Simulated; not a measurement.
**YOF (P4/nmm):H_i (+1), local modes and isotope shifts**

Aim: the vibrational modes that H_i brings to YOF (P4/nmm) at charge +1. Model: a cell of 48 host atoms with 1 H put in, relaxed beforehand.

Calculated with an electronic-structure code; plane-wave PAW DFT, LDA; finite-displacement force constants among the atoms nearest to a defect, the others at rest.

## (1) Starting point

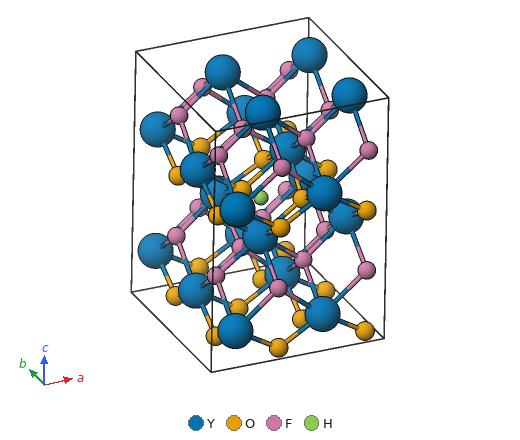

The starting structure, seen slightly off an axis (yttrium blue, oxygen orange, fluorine pink, hydrogen green). Some periodic images of atoms are drawn too.

The cell holds 49 atoms: 16 Y, 16 O, 16 F and 1 H. Cell: a = 7.541 Å, b = 7.541 Å, c = 10.711 Å, α = 90.0°, β = 90.0°, γ = 90.0°. It derives from YOF (space group P4/nmm). Nearest the centre at fractional (0.612, 0.500, 0.703): H49 at 0.14 Å, O45 at 0.88 Å, O46 at 2.14 Å, Y43 at 2.14 Å, O34 at 2.15 Å, F48 at 2.31 Å, Y44 at 2.31 Å, Y32 at 2.32 Å. The cell carries charge +1.

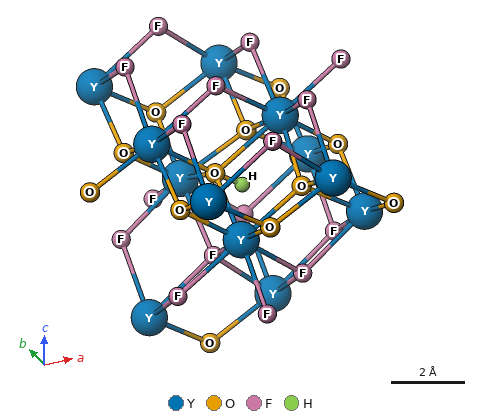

The atoms within 5 Å of the centre.

As a file:

```xyz
49
Lattice="7.5415 0.0000 0.0000 0.0000 7.5415 0.0000 0.0000 0.0000 10.7107" Properties=species:S:1:pos:R:3 pbc="T T T"
Y     1.8718   -0.0041    3.8066
Y     0.0136    1.8748    1.5575
O     0.0002   -0.0040    2.6784
O     1.8945    1.8757    2.6852
F     1.8925    1.8874   -0.0012
F     0.0121   -0.0043   -0.0041
Y     1.8614   -0.0039    9.2071
Y    -0.0246    1.8860    6.8892
O    -0.0200   -0.0040    8.0402
O     1.9013    1.8964    8.0405
F     1.8731    1.8963    5.3641
F     0.0260   -0.0040    5.3704
Y     1.8957    3.7667    3.8143
Y     0.0136    5.6587    1.5574
O     0.0127    3.7667    2.6817
O     1.8944    5.6577    2.6852
F     1.8930    5.6459   -0.0014
F     0.0529    3.7667   -0.0008
Y     1.8701    3.7668    9.2026
Y    -0.0245    5.6474    6.8893
O     0.0126    3.7668    8.0775
O     1.9013    5.6371    8.0405
F     1.8730    5.6369    5.3642
F    -0.0463    3.7665    5.3866
Y     5.6721   -0.0040    3.8081
Y     3.7744    1.8713    1.5432
O     3.7785   -0.0041    2.6844
O     5.6622    1.8864    2.6779
F     5.6958    1.8790    0.0038
F     3.7832   -0.0038   -0.0136
Y     5.6514   -0.0040    9.1833
Y     3.7109    1.7568    6.8225
O     3.7606   -0.0040    8.0291
O     5.6086    1.9377    8.0324
F     5.6387    1.8289    5.3669
F     3.7189   -0.0042    5.3509
Y     5.6543    3.7669    3.8116
Y     3.7744    5.6622    1.5432
O     3.7679    3.7668    2.6549
O     5.6623    5.6472    2.6778
F     5.6953    5.6540    0.0038
F     3.7952    3.7662   -0.0750
Y     5.7759    3.7667    9.3242
Y     3.7109    5.7767    6.8226
O     3.8197    3.7667    7.9125
O     5.6086    5.5957    8.0324
F     5.6388    5.7045    5.3669
F     3.8142    3.7666    5.3635
H     4.6555    3.7670    7.3962
```

The cell's shortest repeat is 7.5 Å.

## (2) Vibrational modes, charge +1

Forces under small displacements give the force constants. A mode that lives on the defect needs only the atoms around it, at up to six displacements each.

The 14 atoms nearest to the defect's light atom are displaced in turn, the others stay at rest.

The choice cuts a shell of neighbours at 3.39 Å, so modes on the outermost atoms depend on the cut, which can also split degenerate modes.

phon.qp1.n14/input.yaml reads:

```yaml
crystal:
  lattice:
    - [7.54145302, 0.0, 0.0]
    - [0.0, 7.54145302, 0.0]
    - [0.0, 0.0, 10.71065542]
  atoms:
    - { symbol: "Y", position: [0.24820252033, -0.0005380364, 0.35540008358] }
    - { symbol: "Y", position: [0.00179851131, 0.24860200114, 0.14541540903] }
    - { symbol: O, position: [2.809352e-05, -0.00052894719, 0.25007316304] }
    - { symbol: O, position: [0.25120587294, 0.24872232177, 0.25070793551] }
    - { symbol: F, position: [0.25094921054, 0.25026783063, -0.00010960409] }
    - { symbol: F, position: [0.00160791479, -0.00057610372, -0.00038405567] }
    - { symbol: "Y", position: [0.24682712367, -0.0005230102, 0.85961901128] }
    - { symbol: "Y", position: [-0.00326654125, 0.25008686364, 0.64321255363] }
    - { symbol: O, position: [-0.00265496905, -0.00053519819, 0.75066989118] }
    - { symbol: O, position: [0.25211513099, 0.25146715789, 0.75070226097] }
    - { symbol: F, position: [0.24836975651, 0.25144820128, 0.50082133246] }
    - { symbol: F, position: [0.00344591238, -0.00053426626, 0.50140846258] }
    - { symbol: "Y", position: [0.25136540849, 0.49946159445, 0.35612492226] }
    - { symbol: "Y", position: [0.00180565395, 0.75034320006, 0.14540876073] }
    - { symbol: O, position: [0.00167938653, 0.49947006141, 0.25038140197] }
    - { symbol: O, position: [0.25119790957, 0.75021489414, 0.25070124252] }
    - { symbol: F, position: [0.25100971762, 0.74864342537, -0.00012816931] }
    - { symbol: F, position: [0.00701686089, 0.49946376599, -7.201717e-05] }
    - { symbol: "Y", position: [0.24797437608, 0.49947546762, 0.85920341356] }
    - { symbol: "Y", position: [-0.00324558454, 0.74884436517, 0.6432199294] }
    - { symbol: O, position: [0.00167730868, 0.49947547676, 0.75415246617] }
    - { symbol: O, position: [0.25211836122, 0.7474854819, 0.75070451723] }
    - { symbol: F, position: [0.24835924454, 0.74745165006, 0.5008247564] }
    - { symbol: F, position: [-0.00614096685, 0.499443735, 0.502915768] }
    - { symbol: "Y", position: [0.75211776578, -0.00053219656, 0.35554773221] }
    - { symbol: "Y", position: [0.50048164025, 0.24813963756, 0.14407994892] }
    - { symbol: O, position: [0.50103420136, -0.00053767125, 0.25062878067] }
    - { symbol: O, position: [0.75081137066, 0.25013331451, 0.25002351135] }
    - { symbol: F, position: [0.75526836494, 0.24915430022, 0.0003539657] }
    - { symbol: F, position: [0.50164894123, -0.00050947198, -0.00127321766] }
    - { symbol: "Y", position: [0.74938234387, -0.00053227577, 0.85739422636] }
    - { symbol: "Y", position: [0.49206190625, 0.23294921313, 0.63697992742] }
    - { symbol: O, position: [0.4986598435, -0.00052953261, 0.74963454598] }
    - { symbol: O, position: [0.74370816617, 0.25693378758, 0.74994560789] }
    - { symbol: F, position: [0.74769267485, 0.24251095489, 0.50108113533] }
    - { symbol: F, position: [0.49313383601, -0.00055731815, 0.49958806024] }
    - { symbol: "Y", position: [0.74976090242, 0.49948730037, 0.35587076132] }
    - { symbol: "Y", position: [0.50048163993, 0.75080771744, 0.14407968377] }
    - { symbol: O, position: [0.49962829844, 0.49948060656, 0.24787154339] }
    - { symbol: O, position: [0.75082339183, 0.74881926147, 0.25001568665] }
    - { symbol: F, position: [0.75520216263, 0.7497175254, 0.00035843274] }
    - { symbol: F, position: [0.50324568615, 0.499402669, -0.00700222084] }
    - { symbol: "Y", position: [0.76588929579, 0.4994638877, 0.87055220971] }
    - { symbol: "Y", position: [0.4920622674, 0.76599044375, 0.63698846207] }
    - { symbol: O, position: [0.50649555192, 0.49946458408, 0.73874787241] }
    - { symbol: O, position: [0.74369893524, 0.74199351487, 0.74994920234] }
    - { symbol: F, position: [0.74770527114, 0.75641945563, 0.50107819893] }
    - { symbol: F, position: [0.50576709382, 0.49944762177, 0.50076169024] }
    - { symbol: H, position: [0.61732384477, 0.49950787482, 0.69054513911] }
  host:
    repeats: [2, 2, 2]
    atoms:
      - { symbol: "Y", position: [0.5, 0.0, 0.71316734] }
      - { symbol: "Y", position: [0.0, 0.5, 0.28683266] }
      - { symbol: O, position: [0.0, 0.0, 0.5] }
      - { symbol: O, position: [0.5, 0.5, 0.5] }
      - { symbol: F, position: [0.5, 0.5, 0.0] }
      - { symbol: F, position: [0.0, 0.0, 0.0] }
total_charge: 1
basis:
  ecutwfc: 420
  xc_grid: 2
hamiltonian:
  xc: lda
kpoints:
  mp_grid: { grid: [1, 1, 1] }
scf:
  occupations: { method: fermi_dirac, width: 0.01 }
  max_iter: 100
output: {}
checkpoint:
  read: "../qp1.relax_smeared.run"
  write: "../phon.qp1.n14.run"
  compress: false
  write_wavefunctions: false
  write_every: 100000
phonons:
  supercell: [1, 1, 1]
  displaced_sites: [18, 20, 21, 31, 33, 34, 41, 42, 43, 44, 45, 46, 47, 48]
```

On the command line:

```sh
$ dft run input.yaml --threads 4 --pin off --max-ram 7536MiB --backend cpu --events-out ev --progress --plain --runs-dir out
```

Numbers of over 12 decimals in the logs are rounded to 6 here.

Log:

```text
[... repeated set-up lines and file paths are left out, and long positions are rounded to six places ...]
Engine: dft, x86_64-unknown-linux-gnu
Pseudopotentials: kind: paw
Pseudopotential: Y, paw, valence charge 11, recommended cutoff 420 eV (normal), Y.paw
Pseudopotential: O, paw, valence charge 6, recommended cutoff 420 eV (normal), O.paw
Pseudopotential: F, paw, valence charge 7, recommended cutoff 420 eV (normal), F.paw
Pseudopotential: H, paw, valence charge 1, recommended cutoff 420 eV (normal), H.paw
Functional definition: SPW92
  exchange = slater_x
  correlation = pw_c
Crystal: 49 atoms, lattice volume = 609.153 Å³
Basis set: ecut = 420 eV, 11907 PW (Γ), exchange–correlation on 108×108×144 points (8 copies of the dense FFT grid, shifted against one another)
Bands: 241, of which v1, the nominal top of the filled ones, is band 192 counted from 1 (191 counted from 0)
Symmetry: 1 space group operations
k-points: 1
Non-local potential: Y, projectors of the file, l = 0: 3, l = 1: 2, l = 2: 2, l = 3: 1
Non-local potential: O, projectors of the file, l = 0: 2, l = 1: 2, l = 2: 1
Non-local potential: F, projectors of the file, l = 0: 2, l = 1: 2, l = 2: 1
Non-local potential: H, projectors of the file, l = 0: 2, l = 1: 1
PAW form: soft (Blöchl's): semilocal exchange-correlation on the pseudo side does not see the compensation charge
PAW frozen core: Y, regenerated for the run's functional, and the local potential with it (the file was generated under x = pbe(κ = 0.804, μ = 0.219515), c = pbe(β = 0.066725))
PAW frozen core: O, regenerated for the run's functional, and the local potential with it (the file was generated under x = pbe(κ = 0.804, μ = 0.219515), c = pbe(β = 0.066725))
PAW frozen core: F, regenerated for the run's functional, and the local potential with it (the file was generated under x = pbe(κ = 0.804, μ = 0.219515), c = pbe(β = 0.066725))
PAW one-centre angular grid: Y, 590 points (default); XC on 64 Gauss nodes
PAW one-centre angular grid: O, 110 points (default); XC on 64 Gauss nodes
PAW one-centre angular grid: F, 110 points (default); XC on 64 Gauss nodes
PAW one-centre angular grid: H, 110 points (default); XC on 64 Gauss nodes
Initial density: read from a saved state, or passed on in memory by an earlier SCF of this step, an earlier step, the calling program or the single point that the run made first
Stability of the state it starts from, as read at its close in the unpolarized treatment: not read negative (Ritz values of 1 − χ₀K, real part plus size of imaginary part, from 1.0 to 1.4, by its mixing steps under no symmetry)
Initial wavefunctions: those read from a saved state, or passed on in memory by an earlier step or the calling program
Functional: x = slater, c = lda
iter 1 solved again at ethr=1.17e-11 eV; its pass at ethr=3.10e-3 eV (dr2=4.50e-8 eV) is discarded
SCF iter   1: F=—  HF=-81643.717708 eV  |F-HF|=—  |Δ(HF+E_count)|=         —  Δρ=2.88e-6  dr2=4.49e-8  ethr=1.17e-11  ⟨swp⟩=2.0  Hψ=675  notcnv=0
preconditioner: auto → Resta (q_TF=auto, 2.526 Å⁻¹)  ε∞=3.8  [insulator: Δε(μ)=4.768 eV  Ē_g=16.966 eV  σ=0.010 eV  W_gap=1.00  n_scr=156 (ndim 8)  ℏωp=28.2 eV  f_vac=0.056  D(μ)=0.00/eV (n_scr^D=0)  ε∞_Penn≈3.8]
SCF iter   2: F=—  HF=-81643.717708 eV  |F-HF|=—  |Δ(HF+E_count)|=   2.65e-9  Δρ=1.44e-6  dr2=1.42e-8  ethr=1.17e-11  ⟨swp⟩=2.0  Hψ=348  notcnv=0
SCF iter   3: F=—  HF=-81643.717708 eV  |F-HF|=—  |Δ(HF+E_count)|=  3.20e-10  Δρ=8.30e-7  dr2=4.90e-9  ethr=3.70e-12  ⟨swp⟩=2.0  Hψ=348  notcnv=0
SCF iter   4: F=—  HF=-81643.717708 eV  |F-HF|=—  |Δ(HF+E_count)|=  2.47e-10  Δρ=1.93e-7  dr2=1.85e-10  ethr=1.28e-12  ⟨swp⟩=2.0  Hψ=349  notcnv=0
SCF iter   5: F=-81643.717708 eV  HF=-81643.717708 eV  |F-HF|=8.73e-11  |Δ(HF+E_count)|=    0.00e0  Δρ=1.12e-7  dr2=5.85e-11  ethr=1.00e-12  ⟨swp⟩=5.0  Hψ=772  notcnv=0
SCF 1 converged in 5 iterations: F = -81643.717708 eV  dr2 = 5.85e-11
[...]
SCF 9 converged in 4 iterations: F = -81643.717660 eV  dr2 = 3.37e-12
[...]
SCF 10 converged in 9 iterations: F = -81643.717662 eV  dr2 = 2.93e-12
[...]
SCF 11 converged in 4 iterations: F = -81643.717666 eV  dr2 = 4.10e-12
[...]
SCF 12 converged in 9 iterations: F = -81643.717653 eV  dr2 = 2.70e-12
[...]
SCF 13 converged in 4 iterations: F = -81643.717668 eV  dr2 = 4.71e-12
[...]
SCF 14 converged in 9 iterations: F = -81643.717670 eV  dr2 = 6.39e-13
[...]
SCF 81 converged in 4 iterations: F = -81643.717669 eV  dr2 = 3.07e-12
[...]
SCF 82 converged in 9 iterations: F = -81643.717668 eV  dr2 = 2.77e-12
[...]
SCF 83 converged in 4 iterations: F = -81643.717671 eV  dr2 = 4.17e-12
[...]
SCF 84 converged in 9 iterations: F = -81643.717643 eV  dr2 = 1.74e-12
[...]
SCF 85 converged in 4 iterations: F = -81643.717664 eV  dr2 = 4.34e-12
SCF converged after 5 iterations
Free energy (F): -81643.717708 eV
Harris-Foulkes:  -81643.717708 eV  (|F-HF|=8.73e-11)
Internal energy: -81643.717708 eV  (E = F + TS)
E sigma→0 (E₀):  -81643.717708 eV
Fermi energy:    11.057826 eV
--- Per-component energies (eV) ---
  E_band       = -1588.220279
  E_kinetic    = 11042.880094
  E_local      = -21684.825329  (includes V_loc(G=0)·N_el)
  E_nonlocal   = 2870.454376
  E_hartree    = 7552.126660
  E_xc         = -5203.699890
  E_vxc        = -6347.354204  (∫ρ·V_xc dr)
  E_paw        = -48950.546433  (= ΣΔE_a)
  E_vpaw       = -2573.700925  (= ΣTr[D̂ρ^β])
  E_aug_tail   = 0.072322  (compensation charges beyond the density's cutoff)
  E_ewald      = -27278.815651
  E_core_change = 8.636144  (= ΣΔE_core)
  E_smearing   = -0.000000  (= −TS)
  E_closure    = 0.000000  (closes the sum)
  E_deformation_potential = 18.955813  (in the stress; not in F)
  Σ components = -81643.717708   (vs F -81643.717708, Δ=0.00e0)
--- Forces (eV/Å), atoms counted from 1 ---
  atom   1  Y      0.00232007     0.00038749     0.00008227
  atom   2  Y      0.00008625     0.00148625    -0.00326437
  [... 18 atoms left out ...]
  atom  21  O     -0.00002547    -0.00046071    -0.00114708
  [... 10 atoms left out ...]
  atom  32  Y     -0.00062889     0.00351357     0.00644616
  [... 1 atom left out ...]
  atom  34  O     -0.00030239    -0.00247103    -0.00076085
  [... 8 atoms left out ...]
  atom  43  Y     -0.00249654    -0.00070795    -0.00432133
  atom  44  Y     -0.00103127    -0.00299076     0.00577647
  atom  45  O      0.00766121     0.00000019    -0.00078282
  atom  46  O      0.00020597     0.00232461    -0.00138294
  atom  47  F     -0.00084844     0.00204757     0.00034212
  atom  48  F      0.00581786     0.00054409    -0.00354333
  atom  49  H     -0.00513283    -0.00048678     0.00098554
  max |Σ_I F_I| component: 1.57e-6 eV/Å
--- Band table (eV) ---
  k-point 0: bands = ["-31.2137", "-31.1709", "-31.0496", "-31.0144", [... 233 left out ...] "16.3755", "16.3854", "16.4864", "16.8372"]
--- Phonons: 84 displaced members + reference (amplitude 0.0025 Å, Σ member SCF iterations 556) ---
  symmetry images taken by strict's conditions (phonons.symmetry_images: auto; settled by no image being taken that strict refuses)
  force constants formed among 14 of 49 sites (Y 18, O 20, O 21, Y 31, O 33, F 34, F 41, Y 42, Y 43, O 44, O 45, F 46, F 47, H 48); the other 35 at rest. The modes move the named sites alone.
  the frequencies, the zero-point energy and the sums are of the block with the acoustic sum rule laid on its rows. Row sums over every site: 5.4e-4 eV/Å² at the most
  transpose residual: 4.7e-4 eV/Å²
  largest component of a force at the reference: 7.7e-3 eV/Å on a named site, 6.9e-3 eV/Å on a site at rest
  frequencies among the named sites at Γ of the cell (cm⁻¹): 121.26 126.31 156.59 162.63 163.84 166.65 171.15 183.53 193.24 204.07 213.16 219.62 226.82 232.47 233.19 235.28 248.77 267.80 276.88 281.72 284.60 288.32 296.28 305.79 328.41 330.95 371.39 382.58 [...]
  unstable modes among the named sites: 0
  frequencies as built, with no sum rule (cm⁻¹): 121.26 126.31 156.59 162.63 163.84 166.65 171.15 183.52 193.24 204.07 213.16 219.61 226.82 232.46 233.19 235.28 248.77 267.80 276.88 281.72 284.60 288.31 296.28 305.79 328.41 330.94 371.39 382.58 397.49 406.90 [...]
  zero-point energy: 1.065212 eV/cell   skipped modes (ω ≤ 0): 0
  not written: the harmonic force-constant file, the file of eigenvectors (these modes' are written with the force constants), the density of states and the dispersion, which are of every site
```

Elapsed: 2.5 min, on 4 threads of Intel Xeon Platinum 8488C (Sapphire Rapids), shared host; peak memory 0.91 GiB; 8.6 min of CPU time.

Frequencies (cm⁻¹): 121, 126, 157, 163, 164, 167, 171, 184, 193, 204, 213, 220, 227, 232, 233, 235, 249, 268, 277, 282, 285, 288, 296, 306, 328, 331, 371, 383, 398, 407, 415, 429, 466, 479, 497, 512, 517, 553, 576, 802, 999, 3462.

The highest modes, neighbours within 0.3 cm⁻¹ together, with the atoms that hold the largest share of the mass-weighted motion:

| mode (cm⁻¹) | modes | mostly on | share |
| --- | --- | --- | --- |
| 3462 | 1 | H49 | 0.94 |
| 999 | 1 | H49 | 0.97 |
| 802 | 1 | H49 | 0.92 |
| 576 | 1 | 5 O atoms | 0.97 |
| 553 | 1 | 5 O atoms | 0.98 |
| 517 | 1 | 5 O atoms | 0.95 |
| 512 | 1 | 5 O atoms | 0.97 |
| 497 | 1 | 5 O atoms | 0.94 |
| 479 | 1 | 5 O atoms | 0.95 |
| 466 | 1 | 4 O atoms | 0.95 |
| 429 | 1 | 4 O atoms | 0.85 |
| 415 | 1 | 5 O atoms | 0.87 |

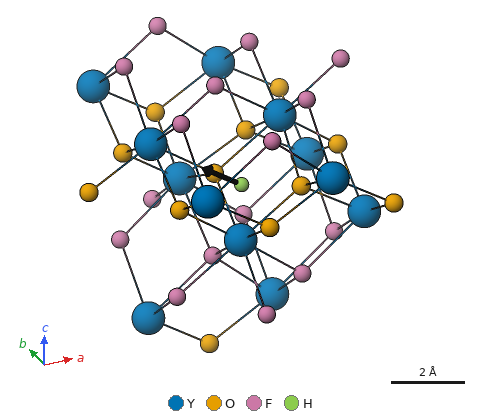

Displacements in the mode at 3462 cm⁻¹; arrows are exaggerated.

The same force constants with one atom's mass changed (harmonic; one of equivalent atoms and modes; a selection: the three modes with most weight on each atom were tried, and rows pass where the shift fits the atom's share). 0.113 u is the muon, whose zero-point motion makes the harmonic value poor.

| atom | mass (u) | new mass (u) | mode (cm⁻¹) | with the new mass (cm⁻¹) | old over new |
| --- | --- | --- | --- | --- | --- |
| H49 | 1.008 | 0.113 | 3462 | 10044 | 0.345 |
| H49 | 1.008 | 0.113 | 999 | 2946 | 0.339 |
| H49 | 1.008 | 0.113 | 802 | 2316 | 0.346 |
| H49 | 1.008 | 2.014 | 3462 | 2523 | 1.372 |
| H49 | 1.008 | 2.014 | 999 | 717 | 1.393 |
| H49 | 1.008 | 2.014 | 802 | 594 | 1.350 |
| H49 | 1.008 | 3.016 | 3462 | 2121 | 1.632 |
| H49 | 1.008 | 3.016 | 999 | 602 | 1.659 |
| O46 | 15.999 | 17.999 | 553 | 544 | 1.016 |
| O46 | 15.999 | 17.999 | 415 | 408 | 1.016 |
| O45 | 15.999 | 17.999 | 383 | 373 | 1.025 |
| O45 | 15.999 | 17.999 | 328 | 321 | 1.022 |
| O45 | 15.999 | 17.999 | 306 | 301 | 1.016 |

## (3) Fewer atoms displaced

How many atoms must move for the mode to settle, and what does each cost?

The input phon.qp1.n1/input.yaml has the atoms of phon.qp1.n14/input.yaml; these sections differ:

```yaml
checkpoint:
  read: "../qp1.relax_smeared.run"
  write: "../phon.qp1.n1.run"
  compress: false
  write_wavefunctions: false
  write_every: 100000
phonons:
  supercell: [1, 1, 1]
  displaced_sites: [48]
```

Log:

```text
[...]
Crystal: 49 atoms, lattice volume = 609.153 Å³
Basis set: ecut = 420 eV, 11907 PW (Γ), exchange–correlation on 108×108×144 points (8 copies of the dense FFT grid, shifted against one another)
Bands: 241, of which v1, the nominal top of the filled ones, is band 192 counted from 1 (191 counted from 0)
Symmetry: 1 space group operations
k-points: 1
[...]
--- Band table (eV) ---
[...]
force constants formed among 1 of 49 sites (H 48); the other 48 at rest. The modes move the named sites alone.
[...]
transpose residual: 4.7e-4 eV/Å²
[...]
frequencies among the named sites at Γ of the cell (cm⁻¹): 773.98 986.78 3356.82
  unstable modes among the named sites: 0
  frequencies as built, with no sum rule (cm⁻¹): 773.97 986.74 3356.82
  zero-point energy: 0.317249 eV/cell   skipped modes (ω ≤ 0): 0
[...]
[key lines of the parts left out:]
SCF converged after 5 iterations
Free energy (F): -81643.717708 eV
Fermi energy:    11.057826 eV
```

The job ended after 13 s (4 threads; peak memory 0.89 GiB).

The three highest modes against the number of displaced atoms:

| atoms | modes (cm⁻¹) | time |
| --- | --- | --- |
| 1 | 3357, 987, 774 | 13 s |
| 2 | 3462, 988, 774 | 23 s |
| 4 | 3462, 990, 788 | 50 s |
| 8 | 3462, 998, 801 | 90 s |
| 14 | 3462, 999, 802 | 2.5 min |

## (4) Results

```yaml
atoms_displaced: 14
highest_modes: 3462, 999, 802, 576 cm⁻¹
highest_mode_lies_on: H49, share 0.94
```

The highest mode among the displaced atoms lies at 3462 cm⁻¹, with a share of 0.94 on H49. More than 3 % above the host's highest zone-centre mode (618 cm⁻¹, from a linear-response run of the host's unit cell, which may be at another functional or a lower cutoff, so it is good to some per cent) lie 3462 cm⁻¹ (H49), 999 cm⁻¹ (H49), 802 cm⁻¹ (H49). A mode above the host's spectrum can't spread into the crystal, and holding atoms can only lower the highest mode, so that one is local unless the host has higher modes off the zone centre. In the relaxed cell the nearest neighbours of H49 are O45 at 0.98 Å, O46 at 2.16 Å and O34 at 2.16 Å. Deuterium moves the 3462 cm⁻¹ mode to 2523 cm⁻¹, a ratio of 1.372 against √2 = 1.414 for a hydrogen on a fixed wall. These values are harmonic: anharmonicity lowers a free stretch of hydrogen by some per cent, and for hydrogen in a short hydrogen bond or a bridge it is much larger. The highest mode is within 1 % of its last value from 2 atoms on, at 23 s against 2.5 min. Limits: harmonic modes at zero temperature, the far atoms held, one cell of 49 atoms sampled at the zone centre, and LDA's own bond lengths, which move frequencies by a few per cent.

[Logs are printed without paths, hosts, clocks, repeated set-up lines and the standing remarks that a program may print on its own settings, such as how far it seeks lower states.]

[Hosts, paths, dates, database ids (printed as entryN), source tags and the programs' standing remarks are cut or masked in the printed files.]

[For some hosts the program warned that the k-mesh of the response run may be too coarse for force constants and the static dielectric constant; such warnings are not shown here.]
